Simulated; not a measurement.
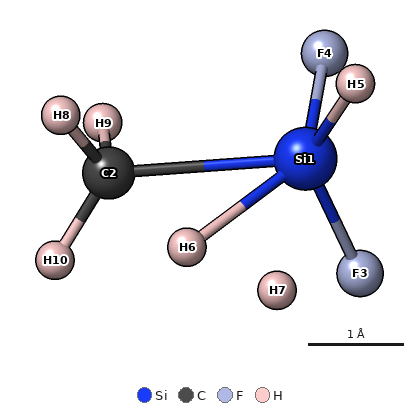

*The starting structure (ball-and-stick view, seen at a tilt; atoms are numbered from 1 in the order of the input).*

## Run report: CH₆F₂Si, geometry relaxation

The run: geometry relaxation of CH₆F₂Si. Method and program: RKS PBE0-D4/def2-SVP.

The input holds or restrains some coordinates. Forces given for the steps count only the free coordinates. Figures and captions count atoms from 1; the log counts them from 0 in places.

### The program's output
```
Functional definition: PBE0
  name "PBE0"
  cite "Adamo & Barone, J. Chem. Phys. 110, 6158 (1999) doi:10.1063/1.478522"
  cite "Perdew, Burke & Ernzerhof, Phys. Rev. Lett. 77, 3865 (1996) doi:10.1103/PhysRevLett.77.3865"
  parent pbe
  parameter a = 0.25
  parameter kappa = 0.804
  parameter beta = 0.06672455060314922
  exchange = (1 - a)*pbe_x(kappa = kappa, mu = beta*pi^2/3) + a*exact_x
  correlation = pbe_c(beta = beta)
940 factors; integrals over basis functions are off by at most 5.2e-4 eV
mean field evaluation 1: about -14423.4002 eV, gradient 5.2e1 eV
mean field evaluation 2: about -14420.3736 eV, gradient 6.5e1 eV
mean field evaluation 4: about -14428.4316 eV, gradient 2.0e0 eV
mean field evaluation 8: about -14428.4488 eV, gradient 4.6e-2 eV
mean field -14428.44882940 eV, -530.2357145265 hartree, gradient 4.6e-5 eV, S^2 0.000000; 0 other end points of the search recorded, 0 dependent functions left out
the calculation of the forces begins
reference -14428.44885426 eV, -530.2357154400 hartree; 22, 22 occupied and 68, 68 virtual orbitals, 940 factors
relax step   1: F+E_penalty+E_count = -14428.58869819 eV  Δ(F+E_penalty+E_count) = +0.000e0 eV  max|allowed force component| = 9.350e-1 eV/Å  Δτ_max = 0.0000 Å  (24 SCF iters, accepted)
  distance Si 0 - H 6 held at 1.949425 Å   reaction = +3.9641e-1 eV/Å
  distance C 1 - H 5 held at 1.387584 Å   reaction = -5.9442e-1 eV/Å
  distance Si 0 - C 1 held at 2.081541 Å   reaction = +1.1633e0 eV/Å
  distance H 5 - H 6 held at 1.258130 Å   reaction = +1.4131e0 eV/Å
these checks for a lower state are left out or cut short: starts, cluster_reference, orbital_swaps, neighbouring_geometries, increment
940 factors; integrals over basis functions are off by at most 7.1e-4 eV
mean field evaluation 16: about -14428.4758 eV, gradient 4.9e0 eV
mean field -14428.54606522 eV, -530.2392878772 hartree, gradient 8.4e-5 eV, S^2 0.000000; 0 other end points of the search recorded, 0 dependent functions left out
[... from here on the field's lines of each further geometry are left out, up to the last ...]
relax step   2: F+E_penalty+E_count = -14428.68573991 eV  Δ(F+E_penalty+E_count) = -9.704e-2 eV  max|allowed force component| = 3.423e-1 eV/Å  Δτ_max = 0.1124 Å  (25 SCF iters, accepted)
relax step   3: F+E_penalty+E_count = -14428.70339484 eV  Δ(F+E_penalty+E_count) = -1.765e-2 eV  max|allowed force component| = 1.729e-1 eV/Å  Δτ_max = 0.1240 Å  (24 SCF iters, accepted)
relax step   4: F+E_penalty+E_count = -14428.72113530 eV  Δ(F+E_penalty+E_count) = -1.774e-2 eV  max|allowed force component| = 2.296e-1 eV/Å  Δτ_max = 0.0875 Å  (25 SCF iters, accepted)
relax step   5: F+E_penalty+E_count = -14428.74055450 eV  Δ(F+E_penalty+E_count) = -1.942e-2 eV  max|allowed force component| = 1.798e-1 eV/Å  Δτ_max = 0.2000 Å  (27 SCF iters, accepted)
relax step   6: F+E_penalty+E_count = -14428.74617513 eV  Δ(F+E_penalty+E_count) = -5.621e-3 eV  max|allowed force component| = 2.843e-1 eV/Å  Δτ_max = 0.0796 Å  (27 SCF iters, accepted)
relax step   7: F+E_penalty+E_count = -14428.75949807 eV  Δ(F+E_penalty+E_count) = -1.332e-2 eV  max|allowed force component| = 1.034e-1 eV/Å  Δτ_max = 0.1024 Å  (27 SCF iters, accepted)
relax step   8: F+E_penalty+E_count = -14428.76300712 eV  Δ(F+E_penalty+E_count) = -3.509e-3 eV  max|allowed force component| = 5.905e-2 eV/Å  Δτ_max = 0.0799 Å  (26 SCF iters, accepted)
relax step   9: F+E_penalty+E_count = -14428.76335260 eV  Δ(F+E_penalty+E_count) = -3.455e-4 eV  max|allowed force component| = 1.231e-1 eV/Å  Δτ_max = 0.0581 Å  (27 SCF iters, accepted)
relax step  10: F+E_penalty+E_count = -14428.76337100 eV  Δ(F+E_penalty+E_count) = -1.840e-5 eV  max|allowed force component| = 7.304e-2 eV/Å  Δτ_max = 0.0240 Å  (28 SCF iters, accepted)
the calculation of the forces begins
reference -14428.62483179 eV, -530.2421824953 hartree; 22, 22 occupied and 68, 68 virtual orbitals, 940 factors
relax step  11: F+E_penalty+E_count = -14428.76437411 eV  Δ(F+E_penalty+E_count) = -1.003e-3 eV  max|allowed force component| = 1.143e-2 eV/Å  Δτ_max = 0.0191 Å  (21 SCF iters, accepted)
```

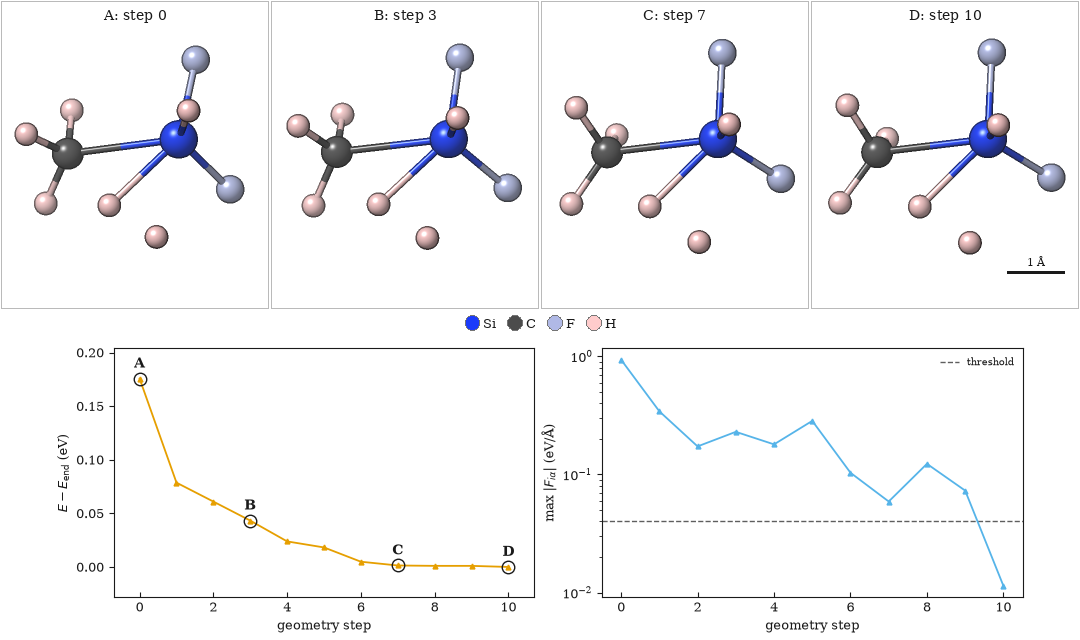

*Frames of the restrained relaxation (ball-and-stick view, seen at a tilt) above the curves, on which the letters mark them (the first geometry is step 0 here and step 1 in the log).*

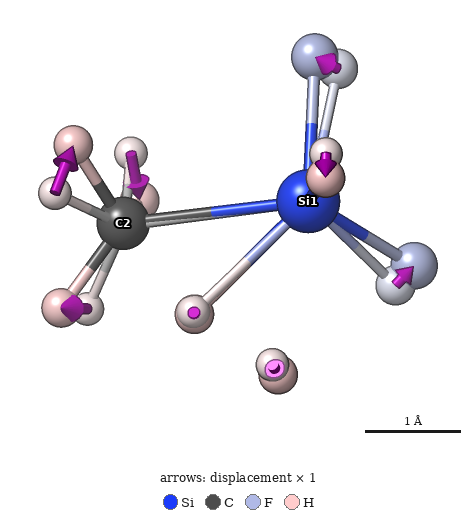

*Start (faint) and end (solid) with the displacements as pink arrows, at true length (ball-and-stick view, seen at a tilt). The two geometries are laid on each other by the best rigid fit.*

The atom that moves furthest after the best rigid fit is H10 (0.61 Å). By element the largest moves are H 0.61 Å, F 0.33 Å, C 0.03 Å, Si 0.02 Å. Among the contacts that change: Si1–H5 1.432 → 1.470 Å, Si1–F3 1.596 → 1.614 Å, C2–H10 1.092 → 1.105 Å, Si1–F4 1.628 → 1.635 Å. Among the angles that change: F3–Si1–H5 133.9° → 124.0°, Si1–C2–H8 111.9° → 102.1°, C2–Si1–F3 105.3° → 113.7°. After 10 geometry steps the energy has fallen by 0.176 eV. The largest force component goes from 0.94 to 0.011 eV/Å. (Atoms are counted from 1 in the order of the input.)

```
  distance Si 0 - H 6 held at 1.949425 Å   reaction = +5.9006e-1 eV/Å
  distance C 1 - H 5 held at 1.387584 Å   reaction = -6.0424e-1 eV/Å
  distance Si 0 - C 1 held at 2.081541 Å   reaction = +6.9351e-1 eV/Å
  distance H 5 - H 6 held at 1.258130 Å   reaction = +1.3828e0 eV/Å
940 factors; integrals over basis functions are off by at most 1.4e-3 eV
mean field -14428.62480739 eV, -530.2421815985 hartree, gradient 2.5e-5 eV, S^2 0.000000; 1 other end points of the search recorded, 0 dependent functions left out
the calculation of the forces begins
reference -14428.62483179 eV, -530.2421824953 hartree; 22, 22 occupied and 68, 68 virtual orbitals, 940 factors
Total energy: -14428.76439852 eV, -530.2473114777 hartree
Atom 0 at    -0.671351    -0.411937    -0.576891 Å, force     0.658949     0.695723     0.220126 eV/Å
Atom 1 at     0.644588     0.237902     0.899194 Å, force    -0.338523    -0.482937     0.047965 eV/Å
Atom 2 at     0.045552    -1.221900    -1.774605 Å, force    -0.002481     0.000297     0.002020 eV/Å
Atom 3 at    -1.118285    -1.690756     0.338223 Å, force     0.002109    -0.003357    -0.000250 eV/Å
Atom 4 at    -1.943885     0.310888    -0.719225 Å, force     0.001100     0.005068    -0.001920 eV/Å
Atom 5 at     0.441400     0.835134    -0.336695 Å, force    -0.546348     0.613084    -1.791681 eV/Å
Atom 6 at     0.035157     1.163962    -1.481129 Å, force     0.237987    -0.835873     1.533076 eV/Å
Atom 7 at    -0.024065     0.374728     1.760391 Å, force    -0.007497    -0.000059     0.003700 eV/Å
Atom 8 at     1.237065    -0.682662     1.009873 Å, force    -0.004220     0.001825    -0.002512 eV/Å
Atom 9 at     1.353925     1.084741     0.880965 Å, force    -0.001075     0.006229    -0.010525 eV/Å
Dipole moment:     0.188069     0.397309     0.437789 e Å
```

### Trajectory as extended XYZ (Å, eV, eV/Å), 11 frames, from step=1 to step=11
```
10
Properties=species:S:1:pos:R:3:forces:R:3 step=1 energy=-14428.58870
Si   -0.6684   -0.4228   -0.5905    1.5543   0.2952   0.7006
C     0.6474    0.2569    0.8722   -0.5572  -0.3180  -0.0126
F     0.2576   -1.0208   -1.7450    0.3208  -0.1012  -0.9350
F    -0.9782   -1.8717    0.0846   -0.1775  -0.2759   0.4401
H    -2.0102    0.0749   -0.5510   -0.6880   0.6702  -0.1407
H     0.3487    0.8952   -0.3231   -0.7783   0.6780  -1.5925
H    -0.1920    1.2911   -1.3879    0.3679  -0.9501   1.4808
H     0.1555    0.9055    1.5896   -0.2357   0.3689   0.3156
H     0.7712   -0.7136    1.3465   -0.0542  -0.6125   0.0540
H     1.6685    0.6054    0.7047    0.2479   0.2453  -0.3103
10
Properties=species:S:1:pos:R:3:forces:R:3 step=2 energy=-14428.68574
Si   -0.6248   -0.4608   -0.5990    0.3804   0.6385   0.7977
C     0.6390    0.2599    0.8897   -0.2301  -0.5963  -0.0228
F     0.2537   -1.0779   -1.7947    0.0862   0.1560  -0.3423
F    -0.9856   -1.8889    0.1133    0.0203   0.0029   0.1177
H    -1.9496    0.1664   -0.5753   -0.1158   0.0123  -0.1164
H     0.3427    0.8854   -0.3129   -0.8583   0.8513  -1.7608
H    -0.2383    1.2959   -1.3506    0.7797  -1.0384   1.3398
H     0.1335    0.9067    1.6169   -0.1063   0.0432  -0.0172
H     0.7822   -0.7343    1.3378    0.0303  -0.1059   0.0210
H     1.6474    0.6476    0.6749    0.0135   0.0365  -0.0167
10
Properties=species:S:1:pos:R:3:forces:R:3 step=3 energy=-14428.70340
Si   -0.6332   -0.4611   -0.5847    0.4435   0.6574   0.5078
C     0.6344    0.2603    0.9005   -0.2808  -0.6739   0.1275
F     0.2149   -1.0419   -1.8283   -0.0481  -0.0752  -0.0780
F    -0.9711   -1.8985    0.1290    0.0455   0.1722  -0.0205
H    -1.9627    0.1852   -0.5533    0.1128  -0.1141  -0.1079
H     0.3205    0.8947   -0.2930   -0.6252   0.7210  -2.0588
H    -0.1469    1.2368   -1.4098    0.4130  -0.7569   1.6915
H     0.1051    0.8828    1.6391    0.0289  -0.0788  -0.0617
H     0.8120   -0.7470    1.3272   -0.0062   0.1729  -0.0532
H     1.6272    0.6887    0.6735   -0.0834  -0.0245   0.0533
10
Properties=species:S:1:pos:R:3:forces:R:3 step=4 energy=-14428.72113
Si   -0.6450   -0.4485   -0.5832    0.7885   0.8472   0.3538
C     0.6348    0.2479    0.9034   -0.3214  -0.6116   0.0491
F     0.1546   -1.0631   -1.8409   -0.0092  -0.0766  -0.1087
F    -0.9573   -1.8457    0.1893   -0.1613  -0.2296   0.1098
H    -1.9676    0.1893   -0.6185   -0.0393  -0.0207  -0.0269
H     0.3580    0.8796   -0.3006   -0.7010   0.7106  -2.0411
H    -0.1261    1.2419   -1.4039    0.4554  -0.7889   1.6394
H     0.0589    0.8095    1.6508    0.0392   0.0338   0.0309
H     0.8893   -0.7471    1.3032   -0.0653  -0.0272  -0.0472
H     1.6006    0.7363    0.7006    0.0143   0.1630   0.0408
10
Properties=species:S:1:pos:R:3:forces:R:3 step=5 energy=-14428.74055
Si   -0.6396   -0.4346   -0.5849    0.2611   0.5134   0.2113
C     0.6398    0.2432    0.9106   -0.1647  -0.1735  -0.0073
F     0.0626   -1.1279   -1.8642    0.0570   0.0279   0.0758
F    -1.0024   -1.8019    0.2425    0.0562   0.0952  -0.0113
H    -1.9587    0.2194   -0.6520    0.0763   0.0152   0.0165
H     0.4137    0.8363   -0.3232   -0.5703   0.8426  -1.8451
H    -0.0564    1.2259   -1.4233    0.3976  -0.9438   1.5397
H     0.0082    0.6764    1.6991   -0.0776  -0.0543  -0.0385
H     1.0098   -0.7401    1.2173    0.1119  -0.1798   0.0394
H     1.5230    0.9035    0.7781   -0.1475  -0.1428   0.0195
10
Properties=species:S:1:pos:R:3:forces:R:3 step=6 energy=-14428.74618
Si   -0.6456   -0.4276   -0.5833    0.4020   0.5180   0.1360
C     0.6461    0.2384    0.9070   -0.1367  -0.2483   0.1633
F     0.0397   -1.1542   -1.8560    0.0197   0.0731   0.1522
F    -1.0191   -1.7693    0.2810    0.0387   0.0895  -0.0509
H    -1.9563    0.2379   -0.6771    0.0580   0.0146   0.0423
H     0.4357    0.8319   -0.3295   -0.6042   0.7602  -1.7956
H    -0.0381    1.2208   -1.4282    0.3899  -0.9486   1.4809
H    -0.0271    0.6052    1.7038    0.1254  -0.1199  -0.1450
H     1.0727   -0.7435    1.1746   -0.0086   0.1232  -0.0223
H     1.4922    0.9603    0.8076   -0.2843  -0.2617   0.0392
10
Properties=species:S:1:pos:R:3:forces:R:3 step=7 energy=-14428.75950
Si   -0.6615   -0.4244   -0.5799    0.6673   0.7554   0.2450
C     0.6475    0.2333    0.8989   -0.4704  -0.4521   0.1246
F     0.0582   -1.1749   -1.8133   -0.0026  -0.0448   0.0022
F    -1.0694   -1.7372    0.3019   -0.0150  -0.0448   0.0086
H    -1.9481    0.2779   -0.6855   -0.0183  -0.0008   0.0017
H     0.4399    0.8328   -0.3352   -0.6225   0.6690  -1.8415
H    -0.0140    1.1946   -1.4514    0.3472  -0.8655   1.5215
H    -0.0306    0.5074    1.7221    0.0443  -0.0411  -0.0341
H     1.1514   -0.7203    1.1133    0.0111  -0.0135  -0.0318
H     1.4266    1.0109    0.8292    0.0588   0.0384   0.0040
10
Properties=species:S:1:pos:R:3:forces:R:3 step=8 energy=-14428.76301
Si   -0.6671   -0.4146   -0.5770    0.5607   0.6902   0.2121
C     0.6490    0.2360    0.8986   -0.3472  -0.5006   0.0478
F     0.0601   -1.2028   -1.7822    0.0056  -0.0093  -0.0085
F    -1.1005   -1.7065    0.3276    0.0086   0.0205  -0.0091
H    -1.9532    0.2908   -0.7209    0.0591  -0.0275   0.0259
H     0.4337    0.8373   -0.3332   -0.5442   0.6607  -1.7916
H     0.0067    1.1850   -1.4645    0.2847  -0.8674   1.5181
H    -0.0225    0.4318    1.7452   -0.0106   0.0041   0.0349
H     1.1981   -0.7062    1.0500   -0.0121   0.0227  -0.0241
H     1.3956    1.0491    0.8563   -0.0046   0.0066  -0.0055
10
Properties=species:S:1:pos:R:3:forces:R:3 step=9 energy=-14428.76335
Si   -0.6714   -0.4094   -0.5775    0.6263   0.6734   0.2306
C     0.6437    0.2382    0.9004   -0.3094  -0.4977   0.1075
F     0.0528   -1.2180   -1.7719   -0.0129  -0.0119   0.0092
F    -1.1158   -1.6872    0.3420    0.0060   0.0033  -0.0261
H    -1.9510    0.3035   -0.7232    0.0357   0.0064  -0.0086
H     0.4331    0.8408   -0.3316   -0.5078   0.5965  -1.7896
H     0.0405    1.1637   -1.4825    0.1919  -0.8201   1.5461
H    -0.0219    0.3790    1.7674    0.0682  -0.0145  -0.0834
H     1.2297   -0.6920    1.0034   -0.0595   0.1231  -0.0032
H     1.3604    1.0815    0.8738   -0.0385  -0.0585   0.0176
10
Properties=species:S:1:pos:R:3:forces:R:3 step=10 energy=-14428.76337
Si   -0.6686   -0.4149   -0.5786    0.6034   0.7235   0.2668
C     0.6450    0.2373    0.8985   -0.3334  -0.5366   0.0983
F     0.0545   -1.2278   -1.7704   -0.0011   0.0296   0.0025
F    -1.1221   -1.6899    0.3391    0.0116  -0.0057  -0.0146
H    -1.9376    0.3133   -0.7251   -0.0147  -0.0243  -0.0018
H     0.4383    0.8359   -0.3361   -0.5584   0.6369  -1.7857
H     0.0206    1.1738   -1.4738    0.2939  -0.8742   1.5032
H    -0.0233    0.3799    1.7624    0.0476  -0.0130  -0.0711
H     1.2343   -0.6882    1.0095   -0.0413   0.0730   0.0008
H     1.3590    1.0807    0.8746   -0.0075  -0.0093   0.0016
10
Properties=species:S:1:pos:R:3:forces:R:3 step=11 energy=-14428.76437
Si   -0.6714   -0.4119   -0.5769    0.6589   0.6957   0.2201
C     0.6446    0.2379    0.8992   -0.3385  -0.4829   0.0480
F     0.0456   -1.2219   -1.7746   -0.0025   0.0003   0.0020
F    -1.1183   -1.6908    0.3382    0.0021  -0.0034  -0.0003
H    -1.9439    0.3109   -0.7192    0.0011   0.0051  -0.0019
H     0.4414    0.8351   -0.3367   -0.5463   0.6131  -1.7917
H     0.0352    1.1640   -1.4811    0.2380  -0.8359   1.5331
H    -0.0241    0.3747    1.7604   -0.0075  -0.0001   0.0037
H     1.2371   -0.6827    1.0099   -0.0042   0.0018  -0.0025
H     1.3539    1.0847    0.8810   -0.0011   0.0062  -0.0105
```

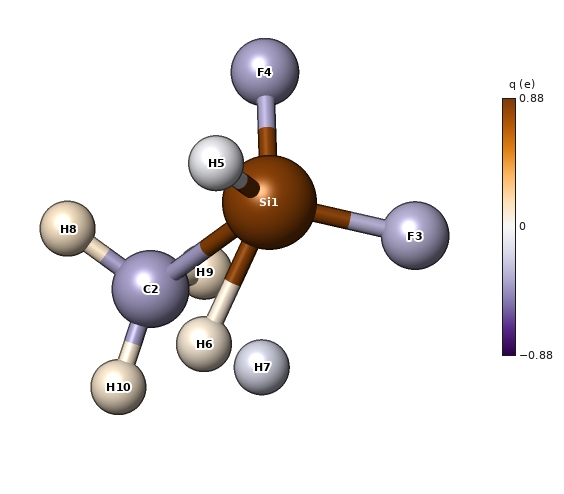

*Mulliken charges, as the colour of each atom (ball-and-stick view, seen at a tilt; atoms are numbered from 1 in the order of the input).*

By element: Si +0.84, C −0.38, F −0.36 to −0.33 and H −0.16 to +0.13 e.

The run was set up as follows.

### Input
```yaml
crystal:
  periodic: [false, false, false]
  atoms:
    - {symbol: Si, position_ang: [-0.668400, -0.422800, -0.590500]}
    - {symbol: C, position_ang: [0.647400, 0.256900, 0.872200]}
    - {symbol: F, position_ang: [0.257600, -1.020800, -1.745000]}
    - {symbol: F, position_ang: [-0.978200, -1.871700, 0.084600]}
    - {symbol: H, position_ang: [-2.010200, 0.074900, -0.551000]}
    - {symbol: H, position_ang: [0.348700, 0.895200, -0.323100]}
    - {symbol: H, position_ang: [-0.192000, 1.291100, -1.387900]}
    - {symbol: H, position_ang: [0.155500, 0.905500, 1.589600]}
    - {symbol: H, position_ang: [0.771200, -0.713600, 1.346500]}
    - {symbol: H, position_ang: [1.668500, 0.605400, 0.704700]}
basis:
  gaussian: {orbitals: def2-SVP}
hamiltonian: {xc: pbe0, dispersion: d4}
relax: {f_tol: 0.04, max_steps: 150, escape_saddle: false, constraints: [{distance: [0, 6]}, {distance: [1, 5]}, {distance: [0, 1]}, {distance: [5, 6]}]}
```

Command:
```bash
dft run in.yaml --threads 4 --pin off --events-out ev --progress --plain --max-ram 9574MiB
```

### Results in brief

- outcome: converged under the restraints of the input
- total energy: −14428.7644 eV
- mean-field energy: −14428.6248 eV
- dispersion energy: −0.1396 eV
- SCF solution under orbital rotations: stable
- largest force (length of the vector) at the end, held atoms and coordinates included: 1.971 eV/Å
- dipole moment: 2.98 D
- hardware: 4 threads of Arm Neoverse V1, 23 GiB of memory available, shared host
- wall time: 13 s (CPU time 43 s)
- peak memory: 0.18 GiB
